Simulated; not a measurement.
# Charge state +1 of V_Mg-H in MgS (F-43m)

One charge state (+1) of a complex in MgS (F-43m), run in a cell of 54 host atoms with 1 Mg taken out and 1 H put in.

Method: plane-wave PAW DFT, PBEsol; relaxation and single points of a defect supercell at fixed charge in a uniform background.

**1. The structure**

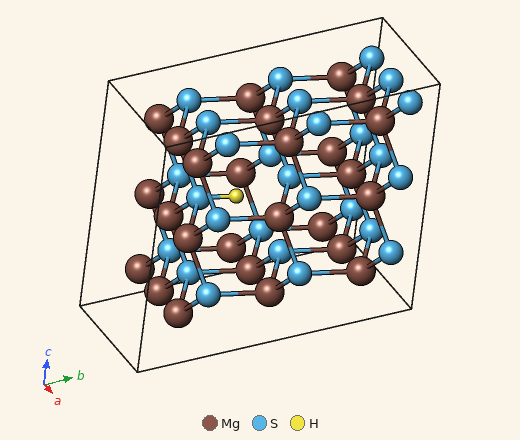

Start, viewed slightly off an axis; magnesium brown, sulfur blue, hydrogen yellow.

The cell holds 54 atoms: 26 Mg, 27 S and 1 H. Its edges and angles: a = 11.989 Å, b = 11.989 Å, c = 11.989 Å, α = 60.0°, β = 60.0°, γ = 60.0°. It derives from MgS (space group F-43m). Nearest the centre at fractional (0.333, 0.667, 0.667): H54 at 0.95 Å, S18 at 2.45 Å, S35 at 2.45 Å, S34 at 2.45 Å, S30 at 2.45 Å, Mg23 at 4.00 Å, Mg31 at 4.00 Å, Mg13 at 4.00 Å. The cell carries charge +1.

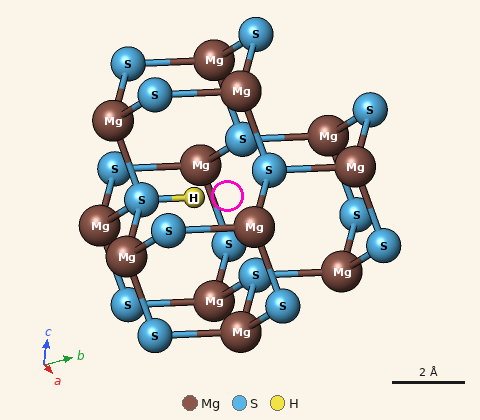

The atoms within 5 Å of the centre. A ring marks the centre wherever it is empty.

Screening for the image-charge correction: ε∞ = 4.14, ε0 = 6.69, computed on the host (DFPT, PBEsol).

The cell's shortest repeat is 12.0 Å.

**2. Relaxing the atoms, PBEsol**

Random displacements of about 0.08 Å break the site symmetry at the start, so that the relaxation can reach a distorted minimum if there is one. Forces are taken at one point at (¼, ¼, ¼). The cell holds 1 electron fewer than the neutral one, with a uniform background that keeps it neutral on the whole.

A first try with fixed occupations did not converge (80 cycles in all, 48 s). This run has a Fermi–Dirac width of 0.01 eV.

qp1.relax_smeared/input.yaml reads:

```yaml
crystal:
  lattice:
    - [0.0, 8.4772986, 8.4772986]
    - [8.4772986, 0.0, 8.4772986]
    - [8.4772986, 8.4772986, 0.0]
  atoms:
    - { symbol: Mg, position: [0.0, 0.0, 0.0] }
    - { symbol: S, position: [0.08333333, 0.08333333, 0.08333333] }
    - { symbol: Mg, position: [0.0, 0.0, 0.33333333] }
    - { symbol: S, position: [0.08333333, 0.08333333, 0.41666667] }
    - { symbol: Mg, position: [0.0, 0.0, 0.66666667] }
    - { symbol: S, position: [0.08333333, 0.08333333, 0.75] }
    - { symbol: Mg, position: [0.0, 0.33333333, 0.0] }
    - { symbol: S, position: [0.08333333, 0.41666667, 0.08333333] }
    - { symbol: Mg, position: [0.0, 0.33333333, 0.33333333] }
    - { symbol: S, position: [0.08333333, 0.41666667, 0.41666667] }
    - { symbol: Mg, position: [0.0, 0.33333333, 0.66666667] }
    - { symbol: S, position: [0.08333333, 0.41666667, 0.75] }
    - { symbol: Mg, position: [0.0, 0.66666667, 0.0] }
    - { symbol: S, position: [0.08333333, 0.75, 0.08333333] }
    - { symbol: Mg, position: [0.0, 0.66666667, 0.33333333] }
    - { symbol: S, position: [0.08333333, 0.75, 0.41666667] }
    - { symbol: Mg, position: [0.0, 0.66666667, 0.66666667] }
    - { symbol: S, position: [0.08333333, 0.75, 0.75] }
    - { symbol: Mg, position: [0.33333333, 0.0, 0.0] }
    - { symbol: S, position: [0.41666667, 0.08333333, 0.08333333] }
    - { symbol: Mg, position: [0.33333333, 0.0, 0.33333333] }
    - { symbol: S, position: [0.41666667, 0.08333333, 0.41666667] }
    - { symbol: Mg, position: [0.33333333, 0.0, 0.66666667] }
    - { symbol: S, position: [0.41666667, 0.08333333, 0.75] }
    - { symbol: Mg, position: [0.33333333, 0.33333333, 0.0] }
    - { symbol: S, position: [0.41666667, 0.41666667, 0.08333333] }
    - { symbol: Mg, position: [0.33333333, 0.33333333, 0.33333333] }
    - { symbol: S, position: [0.41666667, 0.41666667, 0.41666667] }
    - { symbol: Mg, position: [0.33333333, 0.33333333, 0.66666667] }
    - { symbol: S, position: [0.41666667, 0.41666667, 0.75] }
    - { symbol: Mg, position: [0.33333333, 0.66666667, 0.0] }
    - { symbol: S, position: [0.41666667, 0.75, 0.08333333] }
    - { symbol: Mg, position: [0.33333333, 0.66666667, 0.33333333] }
    - { symbol: S, position: [0.41666667, 0.75, 0.41666667] }
    - { symbol: S, position: [0.41666667, 0.75, 0.75] }
    - { symbol: Mg, position: [0.66666667, 0.0, 0.0] }
    - { symbol: S, position: [0.75, 0.08333333, 0.08333333] }
    - { symbol: Mg, position: [0.66666667, 0.0, 0.33333333] }
    - { symbol: S, position: [0.75, 0.08333333, 0.41666667] }
    - { symbol: Mg, position: [0.66666667, 0.0, 0.66666667] }
    - { symbol: S, position: [0.75, 0.08333333, 0.75] }
    - { symbol: Mg, position: [0.66666667, 0.33333333, 0.0] }
    - { symbol: S, position: [0.75, 0.41666667, 0.08333333] }
    - { symbol: Mg, position: [0.66666667, 0.33333333, 0.33333333] }
    - { symbol: S, position: [0.75, 0.41666667, 0.41666667] }
    - { symbol: Mg, position: [0.66666667, 0.33333333, 0.66666667] }
    - { symbol: S, position: [0.75, 0.41666667, 0.75] }
    - { symbol: Mg, position: [0.66666667, 0.66666667, 0.0] }
    - { symbol: S, position: [0.75, 0.75, 0.08333333] }
    - { symbol: Mg, position: [0.66666667, 0.66666667, 0.33333333] }
    - { symbol: S, position: [0.75, 0.75, 0.41666667] }
    - { symbol: Mg, position: [0.66666667, 0.66666667, 0.66666667] }
    - { symbol: S, position: [0.75, 0.75, 0.75] }
    - { symbol: H, position: [0.365588, 0.569904, 0.698921] }
  host:
    repeats: [3, 3, 3]
    atoms:
      - { symbol: Mg, position: [0.0, 0.0, 0.0] }
      - { symbol: S, position: [0.25, 0.25, 0.25] }
total_charge: 1
basis:
  ecutwfc: 420
  xc_grid: 2
hamiltonian:
  xc: pbesol
kpoints:
  mp_grid: { grid: [1, 1, 1], shift: [0.25, 0.25, 0.25] }
scf:
  occupations: { method: fermi_dirac, width: 0.01 }
  max_iter: 80
output:
  forces: true
  charged_corrections:
    epsilon: 4.14
    static_epsilon: 6.69
    defect_position: [0.333333, 0.666667, 0.666667]
relax:
  f_tol: 0.03
  max_steps: 80
  random_displacement: { amplitude: 0.08, seed: 1770 }
checkpoint:
  write: "../qp1.relax_smeared.run"
  compress: false
  write_wavefunctions: true
  write_every: 100000
```

Run with:

```
dft run input.yaml --threads 4 --pin off --max-ram 6594MiB --backend cpu --events-out ev --progress --plain --runs-dir out
```

Numbers of over 12 decimals in the logs are rounded to 6 here.

The program printed:

```text
[... repeated set-up lines and file paths are left out, and long positions are rounded to six places ...]
Engine: dft, aarch64-unknown-linux-gnu
Pseudopotentials: kind: paw
Pseudopotential: Mg, paw, valence charge 10, recommended cutoff 420 eV (normal), Mg.paw
Pseudopotential: S, paw, valence charge 6, recommended cutoff 420 eV (normal), S.paw
Pseudopotential: H, paw, valence charge 1, recommended cutoff 420 eV (normal), H.paw
Functional definition: PBEsol
  exchange = pbesol_x
  correlation = pbesol_c
Crystal: 54 atoms, lattice volume = 1218.435 Å³
Basis set: ecut = 420 eV, 23589 PW (Γ), exchange–correlation on 162×162×162 points (8 copies of the dense FFT grid, shifted against one another)
Bands: 265, of which v1, the nominal top of the filled ones, is band 211 counted from 1 (210 counted from 0)
Symmetry: 1 space group operations
k-points: 1
Non-local potential: Mg, projectors of the file, l = 0: 3, l = 1: 2, l = 2: 1
Non-local potential: S, projectors of the file, l = 0: 2, l = 1: 2, l = 2: 2
Non-local potential: H, projectors of the file, l = 0: 2, l = 1: 1
PAW form: soft (Blöchl's): semilocal exchange-correlation on the pseudo side does not see the compensation charge
PAW frozen core: Mg, regenerated for the run's functional, and the local potential with it (the file was generated under x = pbe(κ = 0.804, μ = 0.219515), c = pbe(β = 0.066725))
PAW frozen core: S, regenerated for the run's functional, and the local potential with it (the file was generated under x = pbe(κ = 0.804, μ = 0.219515), c = pbe(β = 0.066725))
PAW one-centre angular grid: Mg, 110 points (default); XC on 64 Gauss nodes
PAW one-centre angular grid: S, 110 points (default); XC on 64 Gauss nodes
PAW one-centre angular grid: H, 110 points (default); XC on 64 Gauss nodes
Initial density: superposition of atomic densities (neutral atoms scaled as one to the charged cell's electrons: chi_scale 0, normalization atom), corrected by the library's trained network
Initial wavefunctions: pseudopotential atomic-orbital guess
Functional: x = pbesol(κ = 0.804, μ = 0.123457), c = pbesol(β = 0.046)
SCF iter   1: F=—  HF=-73694.355847 eV  |F-HF|=—  |Δ(HF+E_count)|=         —  Δρ=1.23e-2  dr2=6.72e0  ethr=1.77e-3  ⟨swp⟩=6.0  Hψ=1016  notcnv=0  defer=28
preconditioner: auto → Resta (q_TF=auto, 2.286 Å⁻¹)  ε∞=3.6  [insulator: Δε(μ)=0.151 eV  Ē_g=9.582 eV  σ=0.010 eV  W_gap=1.00  n_scr=258 (ndim 8)  ℏωp=15.6 eV  f_vac=0.022  D(μ)=0.21/eV (n_scr^D=0)  ε∞_Penn≈3.6]
SCF iter   2: F=—  HF=-73694.315123 eV  |F-HF|=—  |Δ(HF+E_count)|=   4.07e-2  Δρ=1.76e-2  dr2=1.27e1  ethr=1.59e-3  ⟨swp⟩=2.0  Hψ=413  notcnv=0  defer=48
SCF iter   3: F=—  HF=-73693.243383 eV  |F-HF|=—  |Δ(HF+E_count)|=    1.07e0  Δρ=7.57e-3  dr2=2.16e0  ethr=1.59e-3  ⟨swp⟩=2.0  Hψ=311  notcnv=0  defer=48
SCF iter   4: F=—  HF=-73693.191252 eV  |F-HF|=—  |Δ(HF+E_count)|=   5.21e-2  Δρ=9.98e-3  dr2=4.12e0  ethr=5.13e-4  ⟨swp⟩=2.0  Hψ=222  notcnv=0  defer=48
SCF iter   5: F=—  HF=-73693.033530 eV  |F-HF|=—  |Δ(HF+E_count)|=   1.58e-1  Δρ=5.19e-3  dr2=9.29e-1  ethr=5.13e-4  ⟨swp⟩=2.0  Hψ=228  notcnv=0  defer=48
SCF iter   6: F=—  HF=-73693.041917 eV  |F-HF|=—  |Δ(HF+E_count)|=   8.39e-3  Δρ=6.49e-3  dr2=1.59e0  ethr=2.20e-4  ⟨swp⟩=1.0  Hψ=305  notcnv=0  defer=48
SCF iter   7: F=—  HF=-73693.002184 eV  |F-HF|=—  |Δ(HF+E_count)|=   3.97e-2  Δρ=5.22e-3  dr2=1.19e0  ethr=2.20e-4  ⟨swp⟩=1.0  Hψ=217  notcnv=0  defer=48
SCF iter   8: F=—  HF=-73693.032155 eV  |F-HF|=—  |Δ(HF+E_count)|=   3.00e-2  Δρ=5.81e-3  dr2=1.26e0  ethr=2.20e-4  ⟨swp⟩=2.0  Hψ=218  notcnv=0  defer=48
SCF iter   9: F=—  HF=-73692.999676 eV  |F-HF|=—  |Δ(HF+E_count)|=   3.25e-2  Δρ=4.73e-3  dr2=7.77e-1  ethr=2.20e-4  ⟨swp⟩=1.0  Hψ=217  notcnv=0  defer=48
SCF iter  10: F=—  HF=-73692.974101 eV  |F-HF|=—  |Δ(HF+E_count)|=   2.56e-2  Δρ=3.07e-3  dr2=3.01e-1  ethr=1.84e-4  ⟨swp⟩=1.0  Hψ=217  notcnv=0  defer=48
SCF iter  11: F=—  HF=-73692.964241 eV  |F-HF|=—  |Δ(HF+E_count)|=   9.86e-3  Δρ=1.85e-3  dr2=1.17e-1  ethr=7.13e-5  ⟨swp⟩=1.0  Hψ=217  notcnv=0  defer=48
SCF iter  12: F=—  HF=-73692.966890 eV  |F-HF|=—  |Δ(HF+E_count)|=   2.65e-3  Δρ=3.95e-3  dr2=5.37e-1  ethr=2.77e-5  ⟨swp⟩=2.0  Hψ=225  notcnv=0  defer=48  recentre
SCF iter  13: F=—  HF=-73692.964251 eV  |F-HF|=—  |Δ(HF+E_count)|=   2.64e-3  Δρ=1.91e-3  dr2=1.68e-1  ethr=2.77e-5  ⟨swp⟩=2.0  Hψ=218  notcnv=0  defer=48
SCF iter  14: F=—  HF=-73692.965347 eV  |F-HF|=—  |Δ(HF+E_count)|=   1.10e-3  Δρ=2.35e-3  dr2=1.84e-1  ethr=2.77e-5  ⟨swp⟩=1.0  Hψ=305  notcnv=0  defer=48
SCF iter  15: F=—  HF=-73692.960827 eV  |F-HF|=—  |Δ(HF+E_count)|=   4.52e-3  Δρ=1.12e-3  dr2=5.42e-2  ethr=2.77e-5  ⟨swp⟩=1.0  Hψ=217  notcnv=0  defer=48
SCF iter  16: F=—  HF=-73692.960039 eV  |F-HF|=—  |Δ(HF+E_count)|=   7.87e-4  Δρ=7.03e-4  dr2=2.05e-2  ethr=1.28e-5  ⟨swp⟩=1.0  Hψ=217  notcnv=0  defer=48
SCF iter  17: F=—  HF=-73692.960413 eV  |F-HF|=—  |Δ(HF+E_count)|=   3.73e-4  Δρ=4.43e-4  dr2=6.14e-3  ethr=4.87e-6  ⟨swp⟩=1.0  Hψ=217  notcnv=0  defer=48
SCF iter  18: F=—  HF=-73692.960837 eV  |F-HF|=—  |Δ(HF+E_count)|=   4.25e-4  Δρ=1.02e-3  dr2=3.97e-2  ethr=1.45e-6  ⟨swp⟩=2.0  Hψ=298  notcnv=0  defer=48  recentre
SCF iter  19: F=—  HF=-73692.960236 eV  |F-HF|=—  |Δ(HF+E_count)|=   6.01e-4  Δρ=7.74e-5  dr2=2.05e-4  ethr=1.45e-6  ⟨swp⟩=1.0  Hψ=217  notcnv=0  defer=48
SCF iter  20: F=—  HF=-73692.960235 eV  |F-HF|=—  |Δ(HF+E_count)|=   1.03e-6  Δρ=5.71e-5  dr2=1.25e-4  ethr=4.85e-8  ⟨swp⟩=1.0  Hψ=217  notcnv=0  defer=48
SCF iter  21: F=-73692.960225 eV  HF=-73692.960233 eV  |F-HF|=7.78e-6  |Δ(HF+E_count)|=   1.81e-6  Δρ=1.51e-5  dr2=8.85e-6  ethr=5.33e-9  ⟨swp⟩=2.0  Hψ=593  notcnv=0
SCF 1 converged in 21 iterations: F = -73692.960225 eV  dr2 = 8.85e-6
  greatest PAW one-centre occupation: 1.000 electrons in one spin orbital (limit 2), on the Mg atom at site 16 (counted from 0), in its partial waves of l = 0
relax step   1: F+E_penalty+E_count = -73692.96022523 eV  Δ(F+E_penalty+E_count) = +0.000e0 eV  max|allowed force component| = 1.099e0 eV/Å  Δτ_max = 0.0000 Å  (21 SCF iters, dr2 threshold 2.25e-5 eV, accepted)
[... the SCF cycles and remarks between the steps are left out from here to the last step ...]
relax step   2: F+E_penalty+E_count = -73694.09069748 eV  Δ(F+E_penalty+E_count) = -1.130e0 eV  max|allowed force component| = 5.594e-1 eV/Å  Δτ_max = 0.1947 Å  (11 SCF iters, dr2 threshold 7.54e-5 eV, accepted)
relax step   3: F+E_penalty+E_count = -73694.30592199 eV  Δ(F+E_penalty+E_count) = -2.152e-1 eV  max|allowed force component| = 3.141e-1 eV/Å  Δτ_max = 0.2000 Å  (14 SCF iters, dr2 threshold 1.96e-5 eV, accepted)
relax step   4: F+E_penalty+E_count = -73694.35990521 eV  Δ(F+E_penalty+E_count) = -5.398e-2 eV  max|allowed force component| = 9.421e-2 eV/Å  Δτ_max = 0.2000 Å  (14 SCF iters, dr2 threshold 2.56e-5 eV, accepted)
relax step   5: F+E_penalty+E_count = -73694.37917340 eV  Δ(F+E_penalty+E_count) = -1.927e-2 eV  max|allowed force component| = 8.193e-2 eV/Å  Δτ_max = 0.1046 Å  (14 SCF iters, accepted)
relax step   6: F+E_penalty+E_count = -73694.38528452 eV  Δ(F+E_penalty+E_count) = -6.111e-3 eV  max|allowed force component| = 8.493e-2 eV/Å  Δτ_max = 0.0775 Å  (11 SCF iters, accepted)
relax step   7: F+E_penalty+E_count = -73694.38250115 eV  Δ(F+E_penalty+E_count) = +2.783e-3 eV  max|allowed force component| = 6.597e-2 eV/Å  Δτ_max = 0.0912 Å  (9 SCF iters, dr2 threshold 5.45e-6 eV, rejected (line search))
SCF iter   1: F=—  HF=-73694.392422 eV  |F-HF|=—  |Δ(HF+E_count)|=         —  Δρ=1.71e-3  dr2=3.66e-2  ethr=8.66e-5  ⟨swp⟩=7.0  Hψ=730  notcnv=0  defer=42
SCF iter   2: F=—  HF=-73694.391644 eV  |F-HF|=—  |Δ(HF+E_count)|=   7.78e-4  Δρ=8.51e-4  dr2=1.95e-2  ethr=8.68e-6  ⟨swp⟩=2.0  Hψ=482  notcnv=0  defer=49
SCF iter   3: F=—  HF=-73694.392075 eV  |F-HF|=—  |Δ(HF+E_count)|=   4.31e-4  Δρ=1.51e-3  dr2=9.49e-2  ethr=4.61e-6  ⟨swp⟩=2.0  Hψ=302  notcnv=0  defer=49  recentre
SCF iter   4: F=—  HF=-73694.390072 eV  |F-HF|=—  |Δ(HF+E_count)|=   2.00e-3  Δρ=7.60e-4  dr2=2.10e-2  ethr=4.61e-6  ⟨swp⟩=2.0  Hψ=217  notcnv=0  defer=49
SCF iter   5: F=—  HF=-73694.389703 eV  |F-HF|=—  |Δ(HF+E_count)|=   3.70e-4  Δρ=4.09e-4  dr2=5.79e-3  ethr=4.61e-6  ⟨swp⟩=1.0  Hψ=216  notcnv=0  defer=49
SCF iter   6: F=—  HF=-73694.389424 eV  |F-HF|=—  |Δ(HF+E_count)|=   2.79e-4  Δρ=7.44e-5  dr2=1.01e-4  ethr=1.37e-6  ⟨swp⟩=1.0  Hψ=216  notcnv=0  defer=49
SCF iter   7: F=—  HF=-73694.389390 eV  |F-HF|=—  |Δ(HF+E_count)|=   3.36e-5  Δρ=3.37e-5  dr2=2.78e-5  ethr=2.39e-8  ⟨swp⟩=2.0  Hψ=320  notcnv=0  defer=49
SCF iter   8: F=—  HF=-73694.389945 eV  |F-HF|=—  |Δ(HF+E_count)|=   5.55e-4  Δρ=1.42e-5  dr2=3.82e-6  ethr=6.58e-9  ⟨swp⟩=2.0  Hψ=296  notcnv=0  defer=49
SCF iter   9: F=—  HF=-73694.389945 eV  |F-HF|=—  |Δ(HF+E_count)|=   5.29e-7  Δρ=5.25e-6  dr2=9.61e-7  ethr=9.05e-10  ⟨swp⟩=2.0  Hψ=323  notcnv=0  defer=49
SCF iter  10: F=-73694.389946 eV  HF=-73694.389946 eV  |F-HF|=1.15e-8  |Δ(HF+E_count)|=   1.14e-7  Δρ=2.00e-6  dr2=8.96e-8  ethr=2.37e-11  ⟨swp⟩=3.0  Hψ=868  notcnv=0
SCF 8 converged in 10 iterations: F = -73694.389946 eV  dr2 = 8.96e-8
relax step   8: F+E_penalty+E_count = -73694.38994562 eV  Δ(F+E_penalty+E_count) = -4.661e-3 eV  max|allowed force component| = 2.125e-2 eV/Å  Δτ_max = 0.0359 Å  (10 SCF iters, accepted)
NSCF: frozen V_eff on 1 k-points
the band table was solved once a step of the walk had ended and its energy, with any forces and stress, was formed, with the checks that follow a solve (1118 applications of the Hamiltonian). They found nothing against the state; [...]
SCF converged after 10 iterations
Free energy (F): -73694.389946 eV
Harris-Foulkes:  -73694.389946 eV  (|F-HF|=1.15e-8)
Internal energy: -73694.388509 eV  (E = F + TS)
E sigma→0 (E₀):  -73694.389227 eV
Entropy (-TS):   -0.001436 eV (-0.027 meV/atom)
Fermi energy:    3.108198 eV
--- Per-component energies (eV) ---
  E_band       = -9655.502412
  E_kinetic    = 4890.943287
  E_local      = -49981.041339  (includes V_loc(G=0)·N_el)
  E_nonlocal   = 3264.388486
  E_hartree    = 18172.969757
  E_xc         = -3358.898167
  E_vxc        = -3349.442576  (∫ρ·V_xc dr)
  E_paw        = -23084.171674  (= ΣΔE_a)
  E_vpaw       = -826.294459  (= ΣTr[D̂ρ^β])
  E_aug_tail   = -0.001163  (compensation charges beyond the density's cutoff)
  E_ewald      = -23601.780746
  E_core_change = 3.203050  (= ΣΔE_core)
  E_smearing   = -0.001436  (= −TS)
  E_closure    = 0.000000  (closes the sum)
  E_deformation_potential = 10.357346  (in the stress; not in F)
  Σ components = -73694.389946   (vs F -73694.389946, Δ=0.00e0)
--- Forces (eV/Å), atoms counted from 1 ---
  atom   1  Mg    -0.00011778    -0.01071145    -0.00848420
  atom   2  S     -0.00126658     0.00236835     0.00429047
  [... 2 atoms left out ...]
  atom   5  Mg     0.00088681    -0.00020292     0.00750975
  [... 7 atoms left out ...]
  atom  13  Mg     0.01052665     0.00224296     0.00035190
  [... 4 atoms left out ...]
  atom  18  S     -0.00026441    -0.01004932    -0.01266309
  [... 4 atoms left out ...]
  atom  23  Mg     0.00176872     0.00077226     0.00709587
  [... 6 atoms left out ...]
  atom  30  S     -0.01105082     0.00541452    -0.02124565
  atom  31  Mg     0.00758799     0.01196910    -0.00754377
  [... 2 atoms left out ...]
  atom  34  S      0.01079902    -0.00193924    -0.00528374
  atom  35  S     -0.00653546    -0.00951364    -0.00041631
  [... 16 atoms left out ...]
  atom  52  Mg    -0.00393139    -0.00197260     0.00774514
  [... 1 atom left out ...]
  atom  54  H      0.01361604    -0.00324090     0.02002172
  max |Σ_I F_I| component: 1.35e-4 eV/Å
--- Charged-cell corrections in eV (Makov–Payne, q = +1.000 e, ε = 6.690) ---
  F (periodic)     = -73694.389946  (uncorrected; the corrections below are reported, never added to it)
  E_corr1          = +0.291028  (monopole, q²α_M/2εL)
  F Makov-Payne    = -73694.098918  (F + E_corr1; no measured alignment; for a localised charge, not one spread in a band: unchecked)
  no potential alignment in this run, which stands beside a crystal: run the host's input off dft write-host-input, and read the two finished runs by dft place-levels (neither reads a slab, a wire or a sheet, whose cell leaves a vacuum)
--- Band table (eV) ---
  k-point 0: bands = ["-70.5823", "-70.5534", "-70.5380", "-70.5280", [... 257 left out ...] "10.4451", "10.5129", "10.6306", "10.6365"]
--- Relaxed structure (8 steps of the walk, 7 accepted, 0 SCFs on fresh bases) ---
  F+E_penalty+E_count = -73694.38994562 eV   max|allowed force component| = 2.125e-2 eV/Å
  atoms:
    - { symbol: Mg, position: [0.001420, 0.000696, -0.000416] }
    - { symbol: S, position: [0.083926, 0.083311, 0.084315] }
    [... 2 atoms left out ...]
    - { symbol: Mg, position: [-0.005284, 0.004881, 0.668648] }
    [... 7 atoms left out ...]
    - { symbol: Mg, position: [-0.002177, 0.660887, 0.014570] }
    [... 4 atoms left out ...]
    - { symbol: S, position: [0.022741, 0.762147, 0.774735] }
    [... 4 atoms left out ...]
    - { symbol: Mg, position: [0.335827, -0.005757, 0.664085] }
    [... 6 atoms left out ...]
    - { symbol: S, position: [0.421810, 0.402694, 0.754465] }
    - { symbol: Mg, position: [0.336558, 0.670443, -0.014152] }
    [... 2 atoms left out ...]
    - { symbol: S, position: [0.434105, 0.757368, 0.390098] }
    - { symbol: S, position: [0.414982, 0.746838, 0.736400] }
    [... 16 atoms left out ...]
    - { symbol: Mg, position: [0.660915, 0.667319, 0.664002] }
    [... 1 atom left out ...]
    - { symbol: H, position: [0.382302, 0.541657, 0.712067] }
```

Run time: 1.8 min. Hardware: 4 threads of Arm Neoverse V2, shared host; peak memory 2 GiB.

(Continued in part 2 of 2.)

[Logs are printed without paths, hosts, clocks, repeated set-up lines and the standing remarks that a program may print on its own settings, such as how far it seeks lower states.]

[Hosts, paths, dates, database ids (printed as entryN), source tags and the programs' standing remarks are cut or masked in the printed files.]

[A defect's name tells the site on which it was built; relaxed atoms can leave that site.]

[For some hosts the program warned that the k-mesh of the response run may be too coarse for force constants and the static dielectric constant; such warnings are not shown here.]
